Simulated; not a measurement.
# How the valence spectrum of Ta₂CS₂ bilayer changes with photon energy

Ta₂CS₂ bilayer, a = 3.288 Å in the plane. Calculated with the r²SCAN functional (a plane-wave cutoff of 500 eV and 12 × 12 × 1 k-points). Each shell's density of states is weighted with its atomic cross section and its angular factor (unpolarised light, analyser at 90°) and broadened (Gaussian of 0.6 eV, Lorentzian of 0.2 eV growing by 0.05 eV per eV of depth). Atoms further below the surface count less.

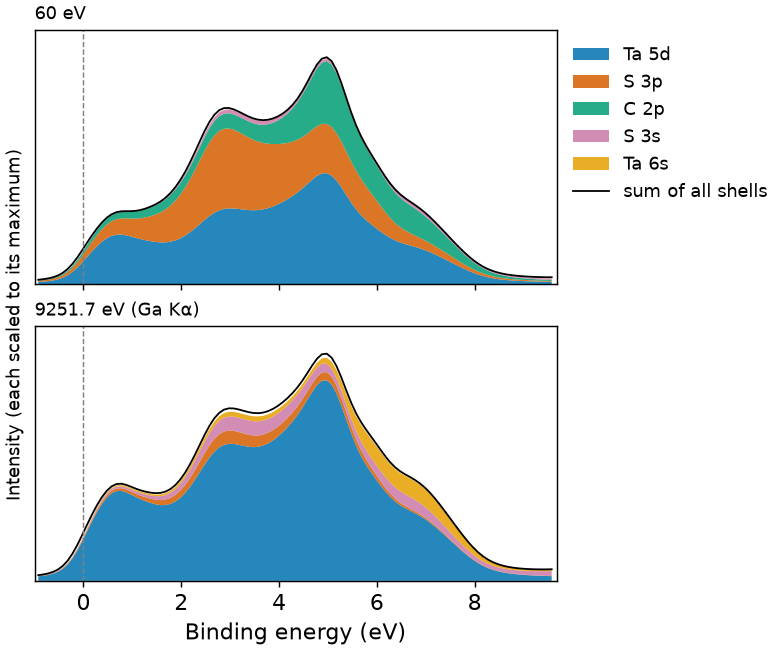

At 60 eV the plotted intensity is a mix of Ta 5d (48 %), S 3p (30 %) and C 2p (19 %). At 9251.7 eV the plotted intensity is mainly Ta 5d (81 %). The share of Ta 5d grows the most on going to the higher photon energy. Between 60 and 9251.7 eV the cross section per electron falls by a factor of 360000 for S 3p and of 43000 for Ta 5d. Another strong line lies outside the plot: S 3s at 13.5 eV (with 9251.7 eV photons).

Measured spectra hold satellites and a background too, and their peaks are shifted by self-energy effects. The run has no spin–orbit coupling, which matters for Ta.

The run (SCF, states at listed k-points, fields at the nuclei and DOS, r2SCAN, Ta2CS2, 10 atoms, k-mesh 12×12×1, cutoff 500 eV) took 29 s on 4 threads of Arm Neoverse V1, shared host.
